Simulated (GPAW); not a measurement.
## Core-hole calculation of the O K edge in VInO4 (Cmcm)

Aim: the dependence of the O K near-edge features of VInO4 (Cmcm) on volume.

Program: GPAW 26.7.0. Level of theory: X-ray absorption from dipole matrix elements to empty bands, plane-wave PAW LDA+U. Results are calculated unless marked as measured.

## Step 1: The structure

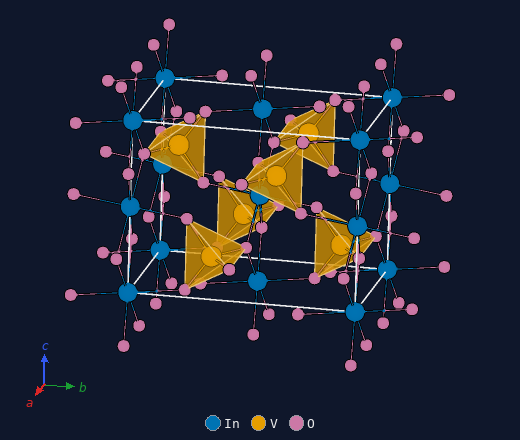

Start, viewed slightly off an axis; indium blue, vanadium orange, oxygen pink. This picture shows the conventional cell, with its axes. Some periodic images of atoms are drawn too.

Coordinates:

```
In V O
1.0
     2.88250   -4.27100    0.00000
     2.88250    4.27100    0.00000
     0.00000    0.00000    6.59200
In V O
2 2 8
Cartesian
  0.0000 0.0000 3.2960
  0.0000 0.0000 0.0000
  2.8825 1.1738 4.9440
  2.8825 -1.1738 1.6480
  1.3876 -0.1819 1.6480
  4.3774 0.1819 4.9440
  1.3876 0.1819 4.9440
  4.3774 -0.1819 1.6480
  2.8825 -2.1329 3.0099
  2.8825 2.1329 6.3059
  2.8825 2.1329 3.5821
  2.8825 -2.1329 0.2861
```

## Step 2: The field without a hole

A plain self-consistent run shows whether there is a gap and which moments survive; both decide the set-up of the core-hole run.

scf.py reads:

```python
import numpy as np
from ase import Atoms
from ase.parallel import parprint, paropen
from gpaw import GPAW, PW, FermiDirac, Mixer, MixerDif, setup_paths
from gpaw.test import gen
setup_paths.insert(0, '.')
gen('O', name='nch1s', xcname='LDA', corehole=(1, 0, 0), write_xml=True)
from gpaw.mpi import world
world.barrier()

atoms = Atoms('In2V2O8',
    cell=[[2.8825, -4.271, 0],
     [2.8825, 4.271, 0],
     [0, 0, 6.592]],
    scaled_positions=[[0, 0, 0.5],
     [0, 0, 0],
     [0.36258, 0.63742, 0.75],
     [0.63742, 0.36258, 0.25],
     [0.262, 0.2194, 0.25],
     [0.738, 0.7806, 0.75],
     [0.2194, 0.262, 0.75],
     [0.7806, 0.738, 0.25],
     [0.7497, 0.2503, 0.4566],
     [0.2503, 0.7497, 0.9566],
     [0.2503, 0.7497, 0.5434],
     [0.7497, 0.2503, 0.0434]],
    magmoms=[0.0, 0.0, 2.0, -2.0, 0.0, 0.0, 0.0, 0.0, 0.0, 0.0, 0.0, 0.0],
    pbc=True)
atoms.calc = calc = GPAW(legacy_gpaw=True, mode=PW(500, force_complex_dtype=True), xc='LDA', setups={'V': ':d,4', 4: 'nch1s'},
    kpts={'size': (3, 3, 2), 'gamma': True}, occupations=FermiDirac(0.05),
    charge=0, mixer=MixerDif(0.05, 8, 50), maxiter=150,
    convergence={'density': 0.0001, 'eigenstates': 1e-6}, txt='scf.txt')
energy = atoms.get_potential_energy() + calc.get_reference_energy()
ef = calc.get_fermi_level()
out = dict(energy=energy, fermi=ef, forces=atoms.get_forces().tolist(), magmoms=atoms.get_magnetic_moments().tolist())
parprint(f'all-electron energy {energy:.4f} eV, Fermi level {ef:.4f} eV')
ev = np.array([[calc.get_eigenvalues(k, s) for k in range(len(calc.get_ibz_k_points()))] for s in range(calc.get_number_of_spins())])
out['homo'], out['lumo'], out['counts'] = ev[ev < ef].max(), ev[ev > ef].min(), sorted(set((ev < ef).sum((0, 2)).tolist()))
out['filled'] = (ev[:, 0] < ef).sum(1).tolist()
import json
with paropen('out.json', 'w') as f:
    json.dump(out, f)
```

Launch:

```bash
> OMP_NUM_THREADS=1 mpirun -n 4 gpaw python scf.py
```

Numbers of over 12 decimals in the logs are rounded to 6 here.

Log:

```text
Input parameters:
  convergence: {density: 0.0001,
                eigenstates: 1e-06}
  kpts: {gamma: True,
         size: (3, 3, 2)}
  maxiter: 150
  mixer: {backend: pulay,
          beta: 0.05,
          method: difference,
          nmaxold: 8,
          weight: 50}
  mode: {ecut: 500.0,
         force_complex_dtype: True,
         name: pw}
  occupations: {fixmagmom: False,
                name: fermi-dirac,
                width: 0.05}
  setups: {4: nch1s,
           V: :d,4}

Initialize ...

[... PAW data sets ...]

Reference energy: -387427.049059  # eV

Spin-polarized calculation.
Initial magnetic moment: 0.000000

[... convergence settings ...]
Symmetries present (total): 1
  [... symmetry matrices ...]

18 k-points: 3 x 3 x 2 Monkhorst-Pack grid + [0.000000,0.000000,1/4]
10 k-points in the irreducible part of the Brillouin zone
       k-points in crystal coordinates                weights
   0:     0.00000000    0.00000000    0.00000000          1/18
   1:     0.00000000    0.00000000    0.50000000          1/18
   2:     0.00000000    0.33333333    0.00000000          2/18
   3:     0.00000000    0.33333333    0.50000000          2/18
   4:     0.33333333   -0.33333333    0.00000000          2/18
   5:     0.33333333   -0.33333333    0.50000000          2/18
   6:     0.33333333    0.00000000    0.00000000          2/18
   7:     0.33333333    0.00000000    0.50000000          2/18
   8:     0.33333333    0.33333333    0.00000000          2/18
   9:     0.33333333    0.33333333    0.50000000          2/18

Wave functions: Plane wave expansion
  Cutoff energy: 500.000 eV
  Number of coefficients (min, max): 4094, 4145
  Pulay-stress correction: 0.000000 eV/Ang^3 (de/decut=0.000000)
  Using FFTW library
  Wavefunction extrapolation:
    Improved wavefunction reuse through dual PAW basis

Occupation numbers: Fermi-Dirac:
  width: 0.0500  # eV

Eigensolver
   Davidson(niter=2)

Densities:
  Coarse grid: 27*27*35 grid
  Fine grid: 54*54*70 grid
  Total Charge: 0.000000

Density mixing:
  Method: difference
  Backend: pulay
  Linear mixing parameter: 0.05
  old densities: 8
  Width of damping distribution: 1.1
  Damping of long wavelength oscillations: 50

[... Hamiltonian set-up ...]
Number of atoms: 12
Number of atomic orbitals: 76
Number of bands in calculation: 64
Number of valence electrons: 100
Bands to converge: occupied

... initialized

Initializing position-dependent things.

Density initialized from atomic densities
Creating initial wave functions:
  64 bands from LCAO basis set

                 O

                V
            O    O  O

         In
              O
            O      O
               V
         In
              O

Atomic positions and initial magnetic moments

Positions:
   0 In     0.000000    0.000000    3.296000    ( 0.0000,  0.0000,  0.0000)
   1 In     0.000000    0.000000    0.000000    ( 0.0000,  0.0000,  0.0000)
   2 V      2.882500    1.173842    4.944000    ( 0.0000,  0.0000,  2.0000)
   3 V      2.882500   -1.173842    1.648000    ( 0.0000,  0.0000, -2.0000)
   4 O      1.387636   -0.181945    1.648000    ( 0.0000,  0.0000,  0.0000)
   5 O      4.377364    0.181945    4.944000    ( 0.0000,  0.0000,  0.0000)
   6 O      1.387636    0.181945    4.944000    ( 0.0000,  0.0000,  0.0000)
   7 O      4.377364   -0.181945    1.648000    ( 0.0000,  0.0000,  0.0000)
   8 O      2.882500   -2.132937    3.009907    ( 0.0000,  0.0000,  0.0000)
   9 O      2.882500    2.132937    6.305907    ( 0.0000,  0.0000,  0.0000)
  10 O      2.882500    2.132937    3.582093    ( 0.0000,  0.0000,  0.0000)
  11 O      2.882500   -2.132937    0.286093    ( 0.0000,  0.0000,  0.0000)

Unit cell:
           periodic     x           y           z      points  spacing
  1. axis:    yes    2.882500   -4.271000    0.000000    27     0.1770
[...]
iter:  13   -86.248200c  -3.19  -2.44    +0.0000
iter:  14   -86.245465c  -3.71  -2.91    +0.0000
iter:  15   -86.245395c  -4.66  -3.12    +0.0000
iter:  16   -86.245569c  -4.26  -3.06    +0.0000
iter:  17   -86.246960c  -4.01  -2.95    +0.0000
iter:  18   -86.244233c  -4.05  -2.89    +0.0000
iter:  19   -86.245306c  -3.85  -3.28    +0.0000
iter:  20   -86.244416c  -4.42  -3.04    +0.0000
iter:  21   -86.244484c  -5.08  -3.76    +0.0000
iter:  22   -86.244528c  -4.89  -3.67    +0.0000
iter:  23   -86.244519c  -6.34c -3.66    +0.0000
iter:  24   -86.244484c  -5.90  -3.76    +0.0000
iter:  25   -86.244484c  -6.93c -4.58c   +0.0000

Converged after 25 iterations.

Dipole moment: (-0.000000, -0.000000, -0.000000) |e|*Ang

Total magnetic moment: (0.000000, 0.000000, 0.000000)
Local magnetic moments:
   0 In ( 0.000000,  0.000000, -0.000000)
   1 In ( 0.000000,  0.000000,  0.000000)
   2 V  ( 0.000000,  0.000000,  0.000004)
   3 V  ( 0.000000,  0.000000, -0.000004)
   4 O  ( 0.000000,  0.000000,  0.000000)
   5 O  ( 0.000000,  0.000000, -0.000000)
   6 O  ( 0.000000,  0.000000, -0.000000)
   7 O  ( 0.000000,  0.000000,  0.000000)
   8 O  ( 0.000000,  0.000000,  0.000001)
   9 O  ( 0.000000,  0.000000, -0.000001)
  10 O  ( 0.000000,  0.000000, -0.000001)
  11 O  ( 0.000000,  0.000000,  0.000001)

Energy contributions relative to reference atoms: (reference = -387427.049059)

Kinetic:        +78.609988
Potential:      -86.391136
External:        +0.000000
XC:             -78.277758
Entropy (-ST):   -0.000000
Local:           -0.185579
SIC:             +0.000000
--------------------------
Free energy:    -86.244484
Extrapolated:   -86.244484

Spin contamination: 0.000008 electrons
Showing only first 2 kpts
                      Up                     Down
 Kpt  Band  Eigenvalues  Occupancy  Eigenvalues  Occupancy
  0    48      2.00957    1.00000      2.00957    1.00000
  0    49      2.21634    1.00000      2.21634    1.00000
  0    50      5.84708    0.00000      5.84708    0.00000
  0    51      5.92804    0.00000      5.92804    0.00000

  1    48      2.07826    1.00000      2.07826    1.00000
  1    49      2.07828    1.00000      2.07828    1.00000
  1    50      6.08680    0.00000      6.08680    0.00000
  1    51      6.08681    0.00000      6.08681    0.00000

Fermi level: 3.53363

Gap: 3.248 eV
Transition (v -> c):
  (s=1, k=0, n=49, [0.00, 0.00, 0.00]) -> (s=1, k=8, n=50, [0.33, 0.33, 0.00])
Direct/indirect transitions are different
Direct gap: 3.384 eV
Transition at: (s=1->0, k=4, n=49, [0.33, -0.33, 0.00])

Forces in eV/Ang:
  0 In   -0.00000   -0.00000    0.00000
  1 In   -0.00000   -0.00000   -0.00000
  2 V     0.00000    0.34052   -0.00026
  3 V     0.00000   -0.34052    0.00026
  4 O     0.27004   -0.33752    0.00743
  5 O    -0.27004    0.33752   -0.00743
  6 O     0.27004    0.33752   -0.00743
  7 O    -0.27004   -0.33752    0.00743
  8 O     0.00000    0.15835   -0.57957
  9 O     0.00000   -0.15819   -0.58701
 10 O    -0.00000   -0.15835    0.57957
 11 O     0.00000    0.15819    0.58701
Scalar-relativistic atomic LDA calculation for O (Oxygen, Z=8)
Core hole in 1s state (1s occupation: 2.0)
300 radial gridpoints.
|------------------------------------------------|
|------------------------------------------------|
[... the atom generator's iteration count ...]

Energy contributions:
-------------------------
Kinetic:      +74.266897
XC:            -7.772280
Potential:   -141.018865
-------------------------
Total:        -74.524248

state      eigenvalue         ekin         rmax
-----------------------------------------------
1s^2.0 :   -18.772897    28.821965        0.130
2s^2.0 :    -0.872866     3.204810        0.874
2p^4.0 :    -0.337925     2.553337        0.813
-----------------------------------------------
(units: Bohr and Hartree)

Generating PAW setup
Kinetic energy of the core from tauc = 57.689706
Cutoffs:
rc(s)=1.300
rc(p)=1.130
rc(d)=1.170
rc(vbar)=1.300
rc(comp)=1.260
rc(nct)=1.300

Kinetic energy of the core states: 57.643930
Charge: 0.0
Core electrons: 2.0
Valence electrons: 6.0
Pseudo-core charge: 0.000776
Shape function alpha=6.299
Pseudo-electron charge 5.666261
state    eigenvalue         norm
--------------------------------
2s(2) :    -0.872866     1.079797
*s    :     0.127134
2p(4) :    -0.337925     0.876472
*p    :     0.662075
*d    :     0.000000
--------------------------------

Diagonalizing with gridspacing h=0.050

state   all-electron     PAW
-------------------------------
2s:      -0.872866    -0.873954
2p:      -0.337925    -0.341740
*d:                    0.050276
*f:                    0.077289
-------------------------------
all-electron energy -387513.2935 eV, Fermi level 3.5336 eV
```

Run time: 56 s. Hardware: 4 MPI ranks of Arm Neoverse V2, shared host; peak memory 0.29 GiB; 3.7 min of CPU time.

The mesh shows a gap of 3.25 eV, so the hole is first treated in a charged cell, without the excited electron.

## Step 3: Reference energy of the cell

The photon energy needs a difference of total energies, so the cell and mesh of the coming hole run are first run without a hole.

Changes to scf.py since step 2:

```diff
@@ -29,3 +29,3 @@
 atoms.calc = calc = GPAW(legacy_gpaw=True, mode=PW(500, force_complex_dtype=True), xc='LDA', setups={'V': ':d,4', 4: 'nch1s'},
-    kpts={'size': (3, 3, 2), 'gamma': True}, occupations=FermiDirac(0.05),
+    kpts={'size': (3, 3, 3), 'gamma': True}, occupations=FermiDirac(0.02),
     charge=0, mixer=MixerDif(0.05, 8, 50), maxiter=150,
```

Log:

```text
Input parameters:
  convergence: {density: 0.0001,
                eigenstates: 1e-06}
  kpts: {gamma: True,
         size: (3, 3, 3)}
  maxiter: 150
  mixer: {backend: pulay,
          beta: 0.05,
          method: difference,
          nmaxold: 8,
          weight: 50}
  mode: {ecut: 500.0,
         force_complex_dtype: True,
         name: pw}
  occupations: {fixmagmom: False,
                name: fermi-dirac,
[...]
2s(2) :    -0.872866     1.079797
*s    :     0.127134
2p(4) :    -0.337925     0.876472
*p    :     0.662075
*d    :     0.000000
--------------------------------

Diagonalizing with gridspacing h=0.050

state   all-electron     PAW
-------------------------------
2s:      -0.872866    -0.873954
2p:      -0.337925    -0.341740
*d:                    0.050276
*f:                    0.077289
-------------------------------
all-electron energy -387513.2895 eV, Fermi level 2.8564 eV
[key lines of the parts left out:]
Converged after 25 iterations.
Dipole moment: (-0.000000, -0.000000, 0.000000) |e|*Ang
Free energy:    -86.240490
Fermi level: 2.85642
```

Elapsed: 80 s, on 4 MPI ranks; peak memory 0.36 GiB.

Reference energy: -387513.290 eV with the cores included.

(Part 1 of 3 ends here.)

[Banner, clock and machine lines of the logs are left out without a mark of their own.]

[Logs are printed without paths, hosts, clocks, repeated set-up lines and the standing remarks that a program may print on its own settings, such as how far it seeks lower states.]

[Hosts, paths, dates, database ids (printed as entryN), source tags and the programs' standing remarks are cut or masked in the printed files.]

[Lists of maxima count a maximum above −3 eV only where it reaches 4 % of the highest in the window and stands out from its surroundings by 2 % of it (1.5 % where it reaches 55 %); shoulders and weaker maxima are passed over, and of the rest the first, up to two pre-edge ones and the few strongest are named.]
